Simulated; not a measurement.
# Sb_Li (site 1) in Li5SbO5 (C2/m), charge +3, part 3 of 3

How does the lattice of Li5SbO5 (C2/m) respond to Sb_Li (site 1) at charge +3, and which states lie at the filling edge? The model is a cell of 88 host atoms with 1 Li taken out and 1 Sb put in.

Plane-wave PAW DFT, PBEsol; relaxation and single points of a defect supercell at fixed charge in a uniform background.

So far. Step 2 (Geometry, PBEsol): After 80 cycles the residual stands at 0.0061, against 0.77 at cycle 41 and a least value of 0.0028. The cap of 80 cycles in the input ended the loop.

### 4. Single point

Level of this step: plane-wave PAW DFT, PBEsol; single point of a charged defect supercell on the structure relaxed with PBEsol.

Defect states can disperse in a cell of this size, so the energy is taken again at a 2×2×2 shifted mesh, on the relaxed structure. This run also reports how far each state near the gap is spread, and the spin density at the nuclei.

The sampling is now a 2×2×2 shifted mesh.

qp3_M1.point/input.yaml

```yaml
crystal:
  checkpoint: "../qp3_M1.relax_smeared.run"
  host: checkpoint
total_charge: 3
basis:
  ecutwfc: 420
  xc_grid: 2
hamiltonian:
  xc: pbesol
kpoints:
  mp_grid: { grid: [2, 2, 2], shift: [0.5, 0.5, 0.5] }
magnetization:
  spin_polarized: true
  initial_magnetization: 1
  spin_locking: { lock_magnetization: hard }
scf:
  occupations: { method: fermi_dirac, width: 0.01 }
  max_iter: 80
output:
  forces: true
  eigenvalues: true
  charged_corrections:
    epsilon: [3.28, 3.42, 3.24]
    static_epsilon: [[14.06, 0.0, 0.71], [0.0, 11.71, 0.0], [0.71, 0.0, 10.3]]
    defect_position: [0.655726, 0.655726, 0.569986]
  eigenstates: { localisation: true }
  populations: true
  efg: {}
checkpoint:
  read: "../qp3_M1.relax_smeared.run"
  write: "../qp3_M1.point.run"
  compress: false
  write_wavefunctions: false
  write_every: 100000
```

Started as:

```
dft run input.yaml --threads 4 --pin off --max-ram 7536MiB --backend cpu --events-out ev --progress --plain --runs-dir out
```

Numbers of over 12 decimals in the logs are rounded to 6 here.

The log of the run:

```text
[...]
crystal.checkpoint: the structure is that of <dir>, a `relax` run, at its step 14: its result, under pbesol at a charge of 3 e; 88 atoms read, 0 with a starting moment; crystal.structure_sha256 for this input is
Sb: output.efg is read without spin–orbit coupling, which moves field gradients at and beside such atoms by some per cent and up to a factor of two; PAW files take it under magnetization.noncollinear and magnetization.spin_orbit
[...]
Crystal: 88 atoms, lattice volume = 855.080 Å³
Basis set: ecut = 420 eV, 16739 PW (Γ), exchange–correlation on 144×144×160 points (8 copies of the dense FFT grid, shifted against one another)
Bands: 333, of which v1, the nominal top of the filled ones, is band 245 counted from 1 (244 counted from 0)
Symmetry: 1 space group operations
[...]
k-points: 4 of 8 (time reversal used)
[...]
Stability of the state it starts from, as read at its close in the collinear treatment: not read negative (Ritz values of 1 − χ₀K, real part plus size of imaginary part, from 1.1 to 1.2, by its mixing steps under no symmetry); [...]
Starting moments: Σ|m| = 1 μB on 88 of 88 sites; this step starts from the density that it was given
[...]
iter 1 solved again at ethr=1.69e-6 eV; its pass at ethr=3.10e-3 eV (dr2=8.28e-3 eV) is discarded
[...]
SCF iter   9: F=-88107.207552 eV  HF=-88107.207552 eV  |F-HF|=8.73e-11  |Δ(HF+E_count)|=   1.86e-8  Δρ=4.90e-7 (↑4.90e-7 ↓4.87e-7)  dr2=8.35e-9  dr2_m=5.94e-11  M=1.000 μB ∫|m|=1.085 μB  ethr=4.45e-12  ⟨swp⟩=3.0  Hψ=5201  notcnv=0
SCF 1 converged in 9 iterations: F = -88107.207552 eV  dr2 = 8.35e-9
[...]
SCF converged after 9 iterations
[...]
Magnetization: 1.0000 μB (245.0000 up, 244.0000 down)
Absolute magnetization: 1.0883 μB (∫|ρ↑−ρ↓|, with the PAW one-centre terms)
[...]
Per-site moments (μB) at R_I (Å): [(-1.7177487832183007e-5, 0.768849), (5.4071399575341386e-5, 0.794549), (0.000249901, 0.836086), [... 85 left out ...]
Free energy (F): -88107.207552 eV
[...]
Internal energy: -88107.207552 eV  (E = F + TS)
E sigma→0 (E₀):  -88107.207552 eV
Fermi energy:    5.970840 (↑ 7.092808, ↓ 5.903116) eV
[...]
--- Forces (eV/Å), atoms counted from 1 ---
  atom   1  Li    -0.00181073     0.00017019     0.00610435
  atom   2  Li    -0.00130024     0.00144807     0.00060574
  [... 22 atoms left out ...]
  atom  25  Li    -0.01249452     0.00165726     0.00659407
  [... 18 atoms left out ...]
  atom  44  O     -0.01786308     0.01960927    -0.02079405
  [... 2 atoms left out ...]
  atom  47  Li    -0.00836627    -0.00080247     0.00552591
  [... 12 atoms left out ...]
  atom  60  Li    -0.00276453    -0.00694461    -0.01097903
  [... 5 atoms left out ...]
  atom  66  O     -0.02065735    -0.01589110    -0.02057011
  atom  67  Li     0.00160426    -0.00049707    -0.00794831
  [... 5 atoms left out ...]
  atom  73  O     -0.03667491    -0.00641642     0.03580227
  [... 7 atoms left out ...]
  atom  81  Sb     0.07558932    -0.00538872    -0.04102187
  [... 3 atoms left out ...]
  atom  85  O      0.00584014     0.00388002    -0.01778466
  [... 1 atom left out ...]
  atom  87  O      0.00272373     0.01174725    -0.04103814
  [... 1 atom left out ...]
  max |Σ_I F_I| component: 3.20e-5 eV/Å
--- PAW observables at the nuclei: V_zz in 10²¹ V/m², potentials from the cell's mean, atoms counted from 1 ---
  [... 48 lines on atoms farther from the defect left out ...]
  atom  25  Li V_zz =    +0.230300   η = 0.5430   by run symmetry: allowed
            electrostatic potential = -169.554557 V   contact ρ = 93.041386 e/Å³   contact ρ_s (e/Å³): all electrons +0.000072, valence +0.000112
  [... 36 lines on atoms farther from the defect left out ...]
  atom  44  O  V_zz =    -7.341682   η = 0.8387   by run symmetry: allowed
[...]
atom  47  Li V_zz =    +0.235212   η = 0.1578   by run symmetry: allowed
[...]
atom  60  Li V_zz =    +0.266862   η = 0.7431   by run symmetry: allowed
[...]
atom  66  O  V_zz =    -6.974673   η = 0.8368   by run symmetry: allowed
[...]
atom  67  Li V_zz =    +0.209693   η = 0.0281   by run symmetry: allowed
[...]
atom  73  O  V_zz =    -7.505209   η = 0.8240   by run symmetry: allowed
[...]
atom  81  Sb V_zz =    -9.035001   η = 0.8713   by run symmetry: allowed
[...]
atom  85  O  V_zz =    -8.865763   η = 0.3970   by run symmetry: allowed
[...]
atom  87  O  V_zz =    +7.443927   η = 0.9709   by run symmetry: allowed
[...]
--- Charged-cell corrections in eV (Makov–Payne, q = +3.000 e, ε = [3.280, 3.420, 3.240] of the electrons, [[14.060, 0.000, 0.710], [0.000, 11.710, 0.000], [0.710, 0.000, 10.300]] with the ions) ---
[...]
F Makov-Payne    = n/a  (the rows are of the electrons' constant alone; dft place-levels tells what screens the charge)
[...]
--- Band table (eV; the first three rows and the last of 8) ---
[...]
[... further k-points left out ...]
--- Löwdin populations: 88 sites ---
  site symbol       q [e]    m [muB]
     0     Li      2.2513     0.0000
     1     Li      2.2402    -0.0000
  [... 22 atoms left out ...]
    24     Li      2.2574     0.0025
  [... 18 atoms left out ...]
    43      O      6.9048     0.1466
  [... 2 atoms left out ...]
    46     Li      2.2574     0.0024
  [... 12 atoms left out ...]
    59     Li      2.2526     0.0003
  [... 5 atoms left out ...]
    65      O      6.9055     0.1377
    66     Li      2.2576     0.0034
  [... 5 atoms left out ...]
    72      O      6.9055    -0.0073
  [... 7 atoms left out ...]
    80     Sb     13.3038     0.3741
  [... 3 atoms left out ...]
    84      O      6.8478     0.0727
  [... 1 atom left out ...]
    86      O      6.8700     0.0972
  [... 1 atom left out ...]
  spilling = 0.008992 (of n_electrons = 489.000000)
```

Wall time 4.5 min (4 threads of Arm Neoverse V1, shared host); peak memory 5.6 GiB.

Under PBEsol at a 2×2×2 shifted mesh the largest force component on this structure is 0.08 eV/Å.

States next to the filling edge at the first k-point, on the run's own zero (eigenstates.tsv). The participation number counts the atoms that a state is spread over, of 88; bands count from 0.

```tsv
spin	band	energy (eV)	occupation	participation	largest share on	share
down	238	5.226	1.00	24.3	O54	0.07
down	239	5.346	1.00	25.7	O18	0.06
down	240	5.417	1.00	12.9	O74	0.13
down	241	5.471	1.00	11.9	O30	0.15
down	242	5.538	1.00	11.2	O8	0.15
down	243	5.553	1.00	10.6	O30	0.17
down	244	6.268	0.00	7.2	Sb81	0.29
down	245	8.650	0.00	29.6	Sb61	0.08
down	246	8.941	0.00	23.3	Sb83	0.11
down	247	9.427	0.00	38.1	Sb50	0.06
down	248	9.752	0.00	28.5	Sb72	0.07
up	239	5.340	1.00	24.9	O54	0.07
up	240	5.356	1.00	18.5	O74	0.12
up	241	5.468	1.00	12.1	O30	0.14
up	242	5.528	1.00	12.7	O74	0.13
up	243	5.550	1.00	10.5	O30	0.18
up	244	5.699	1.00	11.4	Sb81	0.22
up	245	8.600	0.00	29.4	Sb61	0.08
up	246	8.918	0.00	23.1	Sb83	0.11
up	247	9.418	0.00	38.4	Sb50	0.06
up	248	9.740	0.00	31.0	Sb72	0.07
up	249	9.982	0.00	15.6	Sb81	0.19
```

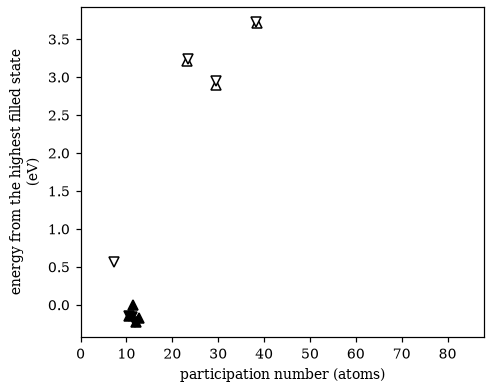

States next to the filling edge at the first k-point: energy against spread. Filled marks are occupied, open marks empty; triangles up and down are the spins.

Under PBEsol at the first k-point of a 2×2×2 shifted mesh, the highest filled state is spin up, spread over 11 of 88 atoms, and the lowest empty one, 0.57 eV above it, is spin down, spread over 7 of 88 atoms.

Valence electrons by atom (Löwdin), nearest atoms first, with the excess over far atoms of the same element, which can also hold differences between inequivalent host sites (the log counts sites from 0):

```tsv
atom	distance from the centre (Å)	electrons	excess
Sb81	0.38	13.304	0.446
O73	1.67	6.905	-0.138
O85	2.03	6.848	-0.195
O66	2.04	6.906	-0.138
O44	2.05	6.905	-0.138
O87	2.11	6.870	-0.173
Li25	2.72	2.257	0.004
Li47	2.76	2.257	0.004
```

The largest moments in the atoms' spheres: O44 0.13, O66 0.13, O87 0.09, Sb81 0.09, O85 0.07, O42 0.03 μB.

Contact couplings A = (2/3) μ0 ge μB gN μN ρs / (2S h), for each element's most abundant magnetic isotope:

```tsv
atom	isotope	distance from the centre (Å)	contact spin density (e/Å³)	A (MHz)
Sb81	121Sb	0.38	42.0	6704.1
O44	17O	2.05	0.368	-33.1
O66	17O	2.04	0.339	-30.5
O87	17O	2.11	0.323	-29.0
O85	17O	2.03	0.185	-16.6
Sb61	121Sb	3.12	-0.103	-16.5
Sb39	121Sb	3.12	-0.102	-16.3
Sb50	121Sb	5.13	-0.0623	-9.9
Sb28	121Sb	5.13	-0.0565	-9.0
Sb83	121Sb	2.92	0.0447	7.1
```

### 5. Results

| Item | Value |
| --- | --- |
| charge | +3 |
| total moment | 1.00 μB, locked in the input |
| energy gained in the first finished relaxation of this state as set up | 4.68 eV, from the randomly displaced start |
| largest displacement from the ideal sites | 0.37 Å |
| neighbours of Sb81 | O 2.04, O 2.04, O 2.04, O 2.04, O 2.13, Li 2.82, Li 2.88 Å |
| move of Sb81 off its site | 0.37 Å |
| highest filled state at the first k-point | spin up, spread over 11 of 88 atoms |
| lowest empty state at the first k-point | 0.57 eV above it, spin down, spread over 7 of 88 atoms |
| largest moment in an atom's sphere | 0.13 μB on O44; 1 other comes within a tenth of that |
| largest contact hyperfine coupling | 6704 MHz (121Sb, Sb81) |

What this shows: At charge +3 the cell relaxes by 4.68 eV from its start (a figure that depends in part on that start) in its first finished relaxation; after the last one (PBEsol) atoms stand up to 0.37 Å from the ideal sites; at the first k-point the highest filled state is spread over 11 of 88 atoms and the lowest empty one lies 0.57 eV above it. The energy fell by 4.677 eV from the randomly displaced start; against the sites as typed, Sb81 ends farthest off, by 0.37 Å, once the mean shift is taken out. Fixed occupations did not converge here, and a width of 0.01 eV did. Limits: the images are only 8.1 Å apart; PBEsol makes the gap too small and tends to spread out bound carriers; spin–orbit coupling, which can matter with heavy atoms, is left out.

[Logs are printed without paths, hosts, clocks, repeated set-up lines and the standing remarks that a program may print on its own settings, such as how far it seeks lower states.]

[Hosts, paths, dates, database ids (printed as entryN), source tags and the programs' standing remarks are cut or masked in the printed files.]

[A defect's name tells the site on which it was built; relaxed atoms can leave that site.]

[For some hosts the program warned that the k-mesh of the response run may be too coarse for force constants and the static dielectric constant; such warnings are not shown here.]
